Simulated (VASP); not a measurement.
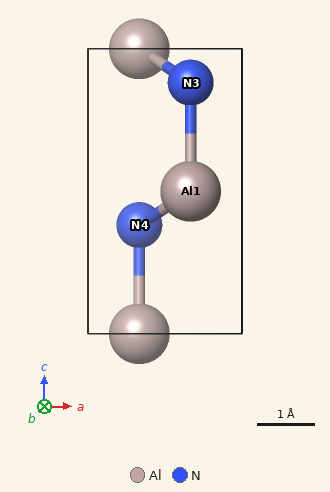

Figure 1. The structure (ball-and-stick view of the cell of the calculation, along the b axis; atoms are numbered from 1 in the order of the input). Near neighbours in the crystal (not all of them lie inside the picture): Al has 4 N at 1.90 to 1.91 Å; N has 4 Al at 1.90 to 1.91 Å.

**AlN: single-point calculation**

The run: single-point calculation of AlN (P6₃mc, 4 atoms in the cell). Method and program: Kohn-Sham DFT of a periodic cell, PBE, VASP PAW PBE potentials, recommended, no spin polarisation (VASP 6.6.1).

The structure derives from a Materials Project entry.

INCAR
```
SYSTEM = AlN
PREC     = Accurate       ! precision mode
ENCUT    = 520            ! plane-wave cutoff, eV
EDIFF    = 1E-7           ! SCF threshold, eV
ISMEAR   = 0              ! smearing method
SIGMA    = 0.02           ! smearing width, eV
LREAL    = .False.        ! projectors in reciprocal space
LASPH    = .True.         ! aspherical terms in the spheres
NELM     = 100            ! most SCF steps
ALGO     = Normal         ! electronic algorithm
ISIF     = 2              ! what is computed and relaxed
LWAVE    = .False.        ! write WAVECAR
LCHARG   = .True.         ! write CHGCAR
GGA      = PE             ! functional
LELF     = .True.         ! ELF
LVHAR    = .True.       
NBANDS   = 16             ! bands
```

KPOINTS
```
Automatic mesh
0
Gamma
  9 9 4
  0 0 0
```

POSCAR
```
AlN
1.0
    3.1302036619      0.0000000000      0.0000000000
   -1.5651018309      2.7108358902      0.0000000000
    0.0000000000      0.0000000000      5.0180193525
Al N
2 2
Direct
    0.6666666667      0.3333333333      0.4992349453
    0.3333333333      0.6666666667      0.9992349453
    0.6666666667      0.3333333333      0.8807650547
    0.3333333333      0.6666666667      0.3807650547
```

Hardware: 1 thread of Intel Xeon (Sapphire Rapids), 64 GiB of memory available, shared host.

Launch command:
```bash
cat potpaw_PBE.64/Al/POTCAR potpaw_PBE.64/N/POTCAR > POTCAR
mpirun -np 1 vasp_std > vasp.out
```

OSZICAR
```
N       E                     dE             d eps       ncg     rms          rms(c)
DAV:   1     0.410139647358E+02    0.41014E+02   -0.72643E+03  1152   0.892E+02
DAV:   2    -0.310351542339E+02   -0.72049E+02   -0.66413E+02  1656   0.186E+02
DAV:   3    -0.344355783957E+02   -0.34004E+01   -0.33915E+01  1424   0.417E+01
DAV:   4    -0.344565523271E+02   -0.20974E-01   -0.20973E-01  1464   0.368E+00
DAV:   5    -0.344568347531E+02   -0.28243E-03   -0.28243E-03  1384   0.431E-01    0.121E+01
DAV:   6    -0.297655242491E+02    0.46913E+01   -0.10688E+01  1384   0.236E+01    0.411E+00
DAV:   7    -0.297923043458E+02   -0.26780E-01   -0.65811E-01  1232   0.570E+00    0.292E+00
DAV:   8    -0.297852138093E+02    0.70905E-02   -0.62333E-02  1304   0.230E+00    0.619E-01
DAV:   9    -0.297799494972E+02    0.52643E-02   -0.12515E-02  1512   0.825E-01    0.252E-01
DAV:  10    -0.297806014416E+02   -0.65194E-03   -0.24710E-03  1240   0.308E-01    0.137E-01
DAV:  11    -0.297805117605E+02    0.89681E-04   -0.18969E-04  1360   0.105E-01    0.344E-02
DAV:  12    -0.297805149941E+02   -0.32336E-05   -0.12711E-05  1280   0.284E-02    0.730E-03
DAV:  13    -0.297805148043E+02    0.18976E-06   -0.46437E-06  1312   0.165E-02    0.575E-03
DAV:  14    -0.297805147985E+02    0.58540E-08   -0.36112E-07  1352   0.509E-03
   1 F= -.29780515E+02 E0= -.29780515E+02  d E =-.336199E-12
```

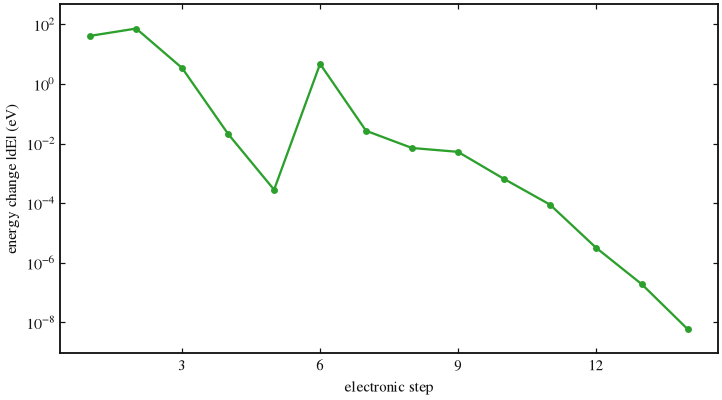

Figure 2. Convergence of the self-consistent field: energy change |dE| against the electronic step. It takes 14 electronic steps. The density is held fixed in the first few steps, and dE rises again when its update begins.

Parts of OUTCAR
```
SYSTEM = AlN
   PREC = Accurate
   ENCUT = 520
   EDIFF = 1E-7
   ISMEAR = 0
   LREAL = .False.
   LASPH = .True.
   NELM = 100
   ISIF = 2
   GGA = PE

 ion  position               nearest neighbor table
   1  0.667  0.333  0.499-   4 1.90   4 1.90   4 1.90   3 1.91   2 3.09   2 3.09   2 3.09   2 3.09
                             2 3.09   2 3.09
   2  0.333  0.667  0.999-   3 1.90   3 1.90   3 1.90   4 1.91   1 3.09   1 3.09   1 3.09   1 3.09
                             1 3.09   1 3.09
   3  0.667  0.333  0.881-   2 1.90   2 1.90   2 1.90   1 1.91
   4  0.333  0.667  0.381-   1 1.90   1 1.90   1 1.90   2 1.91

  LATTYP: Found a hexagonal cell.
 ALAT       =     3.1302036619
 C/A-ratio  =     1.6030967613

  Lattice vectors:

 A1 = (   3.1302036619,   0.0000000000,   0.0000000000)
 A2 = (  -1.5651018309,   2.7108358902,   0.0000000000)
 A3 = (   0.0000000000,   0.0000000000,   5.0180193525)

Analysis of symmetry for initial positions (statically):
=====================================================================
 Subroutine PRICEL returns:
 Original cell was already a primitive cell.

 Routine SETGRP: Setting up the symmetry group for a
 hexagonal supercell.

 Subroutine GETGRP returns: Found 12 space group operations
 (whereof  6 operations were pure point group operations)
 out of a pool of 24 trial point group operations.

The static configuration has the point symmetry C_3v.
 The point group associated with its full space group is C_6v.

Analysis of symmetry for dynamics (positions and initial velocities):
=====================================================================
 Subroutine PRICEL returns:
 Original cell was already a primitive cell.

 Routine SETGRP: Setting up the symmetry group for a
 hexagonal supercell.

 Subroutine GETGRP returns: Found 12 space group operations
 (whereof  6 operations were pure point group operations)
 out of a pool of 24 trial point group operations.

The dynamic configuration has the point symmetry C_3v.
 The point group associated with its full space group is C_6v.

 Subroutine INISYM returns: Found 12 space group operations
 (whereof  6 operations are pure point group operations),
 and found     1 'primitive' translations

----------------------------------------------------------------------------------------

                                     Primitive cell

  volume of cell :      42.5802

  direct lattice vectors                    reciprocal lattice vectors
     3.130203662  0.000000000  0.000000000     0.319468031  0.184444954  0.000000000
    -1.565101831  2.710835890  0.000000000     0.000000000  0.368889907  0.000000000
     0.000000000  0.000000000  5.018019352     0.000000000  0.000000000  0.199281814

  length of vectors
     3.130203662  3.130203662  5.018019352     0.368889907  0.368889907  0.199281814

  position of ions in fractional coordinates (direct lattice)
     0.666666667  0.333333333  0.499234945
     0.333333333  0.666666667  0.999234945
     0.666666667  0.333333333  0.880765055
     0.333333333  0.666666667  0.380765055

  ion indices of the primitive-cell ions
   primitive index   ion index
                 1           1
                 2           2
                 3           3
                 4           4

----------------------------------------------------------------------------------------

 KPOINTS: Automatic mesh

Automatic generation of k-mesh.
 Grid dimensions read from file:
 generate k-points for:    9    9    4

 Generating k-lattice:

  Cartesian coordinates                     Fractional coordinates (reciprocal lattice)
     0.035496448  0.020493884  0.000000000     0.111111111  0.000000000  0.000000000
     0.000000000  0.040987767  0.000000000     0.000000000  0.111111111  0.000000000
     0.000000000  0.000000000  0.049820454     0.000000000  0.000000000  0.250000000

  Length of vectors
     0.040987767  0.040987767  0.049820454

  Shift w.r.t. Gamma in fractional coordinates (k-lattice)
     0.000000000  0.000000000  0.000000000

 Subroutine IBZKPT returns following result:
 ===========================================

 Found     36 irreducible k-points:

 Following reciprocal coordinates:
            Coordinates               Weight
  0.000000  0.000000  0.000000      1.000000
  0.111111  0.000000  0.000000      6.000000
  0.222222 -0.000000  0.000000      6.000000
  0.333333 -0.000000  0.000000      6.000000
  0.444444 -0.000000  0.000000      6.000000
  0.111111  0.111111  0.000000      6.000000
  0.222222  0.111111  0.000000     12.000000
  0.333333  0.111111  0.000000     12.000000
  0.444444  0.111111  0.000000      6.000000
  0.222222  0.222222  0.000000      6.000000
  0.333333  0.222222  0.000000     12.000000
  0.333333  0.333333  0.000000      2.000000
  0.000000  0.000000  0.250000      2.000000
  0.111111  0.000000  0.250000     12.000000
  0.222222 -0.000000  0.250000     12.000000
  0.333333 -0.000000  0.250000     12.000000
  0.444444 -0.000000  0.250000     12.000000
  0.111111  0.111111  0.250000     12.000000
  0.222222  0.111111  0.250000     24.000000
  0.333333  0.111111  0.250000     24.000000
  0.444444  0.111111  0.250000     12.000000
  0.222222  0.222222  0.250000     12.000000
  0.333333  0.222222  0.250000     24.000000
  0.333333  0.333333  0.250000      4.000000
 [... further k-points ...]
   k-points           NKPTS =     36   k-points in BZ     NKDIM =     36   number of bands    NBANDS=     16
   number of dos      NEDOS =    301   number of ions     NIONS =      4
   total plane-waves  NPLWV =  23040
   dimension x,y,z NGX =    24 NGY =   24 NGZ =   40
   dimension x,y,z NGXF=    48 NGYF=   48 NGZF=   80
   ions per type =               2   2
   NGX,Y,Z   is equivalent  to a cutoff of  12.75, 12.75, 13.25 a.u.
   NGXF,Y,Z  is equivalent  to a cutoff of  25.49, 25.49, 26.50 a.u.
 SYSTEM =  AlN
   PREC   = accura    normal or accurate (medium, high low for compatibility)
   ISTART =      0    job   : 0-new  1-cont  2-samecut
   ICHARG =      2    charge: 1-file 2-atom 10-const
   ISPIN  =      1    spin polarized calculation?
   LNONCOLLINEAR =      F non collinear calculations
   LSORBIT =      F    spin-orbit coupling
   LASPH  =      T    aspherical Exc in radial PAW
   ENCUT  =  520.0 eV  38.22 Ry    6.18 a.u.   5.82  5.82  9.33*2*pi/ulx,y,z
   NELM   =    100;   NELMIN=  2; NELMDL= -5     # of ELM steps
   EDIFF  = 0.1E-06   stopping-criterion for ELM
   LREAL  =      F    real-space projection
   EDIFFG = 0.1E-05   stopping-criterion for IOM
   NSW    =      0    number of steps for IOM
   IBRION =     -1    ionic relax: 0-MD 1-quasi-New 2-CG
   NFREE  =      0    steps in history (QN), initial steepest desc. (CG)
   ISIF   =      2    stress and relaxation
   ISYM   =      2    0-nonsym 1-usesym 2-fastsym
   POTIM  = 0.5000    time-step for ionic-motion
   TEBEG  =    0.0;   TEEND  =   0.0 temperature during run
   PSTRESS=    0.0 pullay stress
   NELECT =      16.0000    total number of electrons
   NUPDOWN=      -1.0000    fix difference up-down
   EMIN   =  10.00;   EMAX   =-10.00  energy-range for DOS
   EFERMI =   0.00;   METHOD = LEGACY
   ISMEAR =     0;   SIGMA  =   0.02  broadening in eV -4-tet -1-fermi 0-gaus
   EFERMI_NEDOS =   21; number of points for ismear=-14 and -15
   IALGO  =     38    algorithm
   IMIX   =      4    mixing-type and parameters
     AMIX     =   0.40;   BMIX     =  1.00
     AMIX_MAG =   1.60;   BMIX_MAG =  1.00
  volume/ion in A,a.u.               =      10.65        71.84
  Fermi-wavevector in a.u.,A,eV,Ry     =   1.181351  2.232429 18.988142  1.395589
  Thomas-Fermi vector in A             =   2.317626
   LORBIT       =      0    0 simple, 1 ext, 2 COOP (PROOUT), +10 PAW based schemes
   GGA     = PE    functional components
   LHFCALC =     F    Hartree Fock is set to
   AEXX    =    0.0000 exact exchange contribution
   IVDW    =     0    specifies the selected vdW correction
   LEPSILON=     F    determine dielectric tensor
   LRPA    =     F    only Hartree local field effects (RPA)
 non-spin polarized calculation
 Gauss-broadening in eV      SIGMA  =   0.02
  energy-cutoff  :      520.00
  volume of cell :       42.58
 maximum number of plane-waves:      1170
 NGX is ok and might be reduce to    24
   NGX = 11   NGY = 11   NGZ = 19

 number of electron      15.9999998 magnetization

 Free energy of the ion-electron system (eV)
  ---------------------------------------------------
  ext. energy  EPLUGINS =         0.00000000
  ---------------------------------------------------
  free energy    TOTEN  =       -29.78051480 eV

  energy without entropy =      -29.78051480  energy(sigma->0) =      -29.78051480

 E-fermi :   6.0503     XC(G=0): -10.8270     alpha+bet :-15.6103

 val. band max:        5.9643517424   @ k =   0.0000   0.0000   0.0000
 cond. band min:      10.0076728104   @ k =   0.0000   0.0000   0.0000
 fundamental gap:      4.0433210680
 Fermi energy:         6.0502724978

 k-point     1 :       0.0000    0.0000    0.0000
  band No.  band energies     occupation
      1      -9.1031      2.00000
      2      -7.0203      2.00000
      3       0.0588      2.00000
      4       5.1193      2.00000
      5       5.1193      2.00000
      6       5.7618      2.00000
      7       5.7618      2.00000
      8       5.9644      2.00000
      9      10.0077      0.00000
     10      12.4727      0.00000
     11      16.4207      0.00000
     12      16.9910      0.00000
     13      16.9910      0.00000
     14      18.8566      0.00000
     15      18.9298      0.00000
     16      18.9298      0.00000

 k-point     2 :       0.1111    0.0000    0.0000
  band No.  band energies     occupation
      1      -8.9499      2.00000
      2      -6.9346      2.00000
      3       0.2428      2.00000
      4       4.4225      2.00000
      5       4.9256      2.00000
      6       5.0815      2.00000
      7       5.7326      2.00000
      8       5.8945      2.00000
      9      10.6990      0.00000
     10      13.0802      0.00000
     11      15.7970      0.00000
     12      16.0791      0.00000
     13      17.4298      0.00000
     14      18.4307      0.00000
     15      18.8014      0.00000
     16      18.9662      0.00000

 k-point     3 :       0.2222   -0.0000    0.0000
  band No.  band energies     occupation
      1      -8.5155      2.00000
      2      -6.7198      2.00000
      3       0.7767      2.00000
      4       2.9406      2.00000
      5       3.8356      2.00000
      6       4.5259      2.00000
      7       5.6017      2.00000
      8       5.6371      2.00000
      9      11.8257      0.00000
     10      13.6176      0.00000
     11      14.2706      0.00000
     12      15.6573      0.00000
     13      17.6301      0.00000
     14      17.9322      0.00000
     15      17.9674      0.00000
     16      18.7763      0.00000

 k-point     4 :       0.3333   -0.0000    0.0000
  band No.  band energies     occupation
      1      -7.8913      2.00000
      2      -6.5121      2.00000
      3       1.5088      2.00000
      4       1.6164      2.00000
      5       2.6735      2.00000
      6       4.1531      2.00000
      7       5.1090      2.00000
      8       5.4214      2.00000
      9      12.1143      0.00000
     10      12.6115      0.00000
     11      13.7695      0.00000
     12      16.1340      0.00000
     13      17.2352      0.00000
     14      17.5836      0.00000
     15      17.8614      0.00000
     16      20.1805      0.00000

 k-point     5 :       0.4444   -0.0000    0.0000
  band No.  band energies     occupation
      1      -7.3031      2.00000
      2      -6.4896      2.00000
      3       0.6992      2.00000
      4       1.9397      2.00000
      5       2.4799      2.00000
      6       3.9386      2.00000
      7       4.3944      2.00000
      8       5.2993      2.00000
      9      11.7761      0.00000
     10      11.8310      0.00000
     11      13.9647      0.00000
     12      16.0991      0.00000
     13      16.8226      0.00000
     14      17.8575      0.00000
     15      18.5233      0.00000
     16      20.9065      0.00000

 [... the levels of 18 k-points are left out ...]

 k-point    24 :       0.3333    0.3333    0.2500
  band No.  band energies     occupation
      1      -6.6511      2.00000
      2      -6.6511      2.00000
      3       1.4882      2.00000
      4       1.5733      2.00000
      5       1.5733      2.00000
      6       3.0735      2.00000
      7       4.5015      2.00000
      8       4.5015      2.00000
      9      11.8296      0.00000
     10      14.0979      0.00000
     11      14.4970      0.00000
     12      14.4970      0.00000
     13      17.5139      0.00000
     14      17.5139      0.00000
     15      18.9452      0.00000
     16      21.1482      0.00000

 [... further k-points ...]

------------------------ aborting loop because EDIFF is reached ----------------------------------------

  FORCE on cell =-STRESS in cart. coord.  units (eV):
  Direction    XX          YY          ZZ          XY          YZ          ZX
  --------------------------------------------------------------------------------------
  -------------------------------------------------------------------------------------
  Total       -0.0747697     -0.0747697     -0.0588282     -0.0000000      0.0000000      0.0000000
  in kB       -2.8133786     -2.8133786     -2.2135425     -0.0000000      0.0000000      0.0000000
  external PRESSURE =      -2.6134332 kB  Pullay stress =       0.0000000 kB

 VOLUME and BASIS-vectors are now :
 -----------------------------------------------------------------------------
  energy-cutoff  :      520.00
  volume of cell :       42.58
      direct lattice vectors                 reciprocal lattice vectors
     3.130203662  0.000000000  0.000000000     0.319468031  0.184444954  0.000000000
    -1.565101831  2.710835890  0.000000000     0.000000000  0.368889907  0.000000000
     0.000000000  0.000000000  5.018019352     0.000000000  0.000000000  0.199281814

 POSITION                                       TOTAL-FORCE (eV/Angst)
 -----------------------------------------------------------------------------------
      1.56510      0.90361      2.50517         0.000000     -0.000000      0.000237
     -0.00000      1.80722      5.01418         0.000000      0.000000      0.000237
      1.56510      0.90361      4.41970        -0.000000      0.000000     -0.000237
     -0.00000      1.80722      1.91069         0.000000      0.000000     -0.000237
 -----------------------------------------------------------------------------------
    total drift:                               -0.000000     -0.000000      0.000533

  FREE ENERGIE OF THE ION-ELECTRON SYSTEM (eV)
  ---------------------------------------------------
  free  energy   TOTEN  =       -29.7805147985 eV

  energy  without entropy=      -29.7805147985  energy(sigma->0) =      -29.78051480
```

CONTCAR
```
AlN
   1.00000000000000
     3.1302036619000000    0.0000000000000000    0.0000000000000000
    -1.5651018309000000    2.7108358901999998    0.0000000000000000
     0.0000000000000000    0.0000000000000000    5.0180193524999996
  Al              N
     2     2
Direct
     0.6666666667000030    0.3333333332999970    0.4992349453000031
     0.3333333332999970    0.6666666667000030    0.9992349453000031
     0.6666666667000030    0.3333333332999970    0.8807650546999994
     0.3333333332999970    0.6666666667000030    0.3807650546999994

  0.00000000E+00  0.00000000E+00  0.00000000E+00
  0.00000000E+00  0.00000000E+00  0.00000000E+00
  0.00000000E+00  0.00000000E+00  0.00000000E+00
  0.00000000E+00  0.00000000E+00  0.00000000E+00
```

Results in brief

| quantity | value |
| --- | --- |
| outcome | converged |
| space group (tolerance 0.01 Å) | P6₃mc (186) |
| electrons treated | 16 |
| free energy | −29.7805 eV |
| Fermi energy | 6.050 eV |
| gap on the k-point mesh | 4.04 eV |
| pressure | −0.26 GPa |
| largest force (length of the vector) | under 0.001 eV/Å |
| wall time | 12 s |
| peak memory | 0.16 GiB |
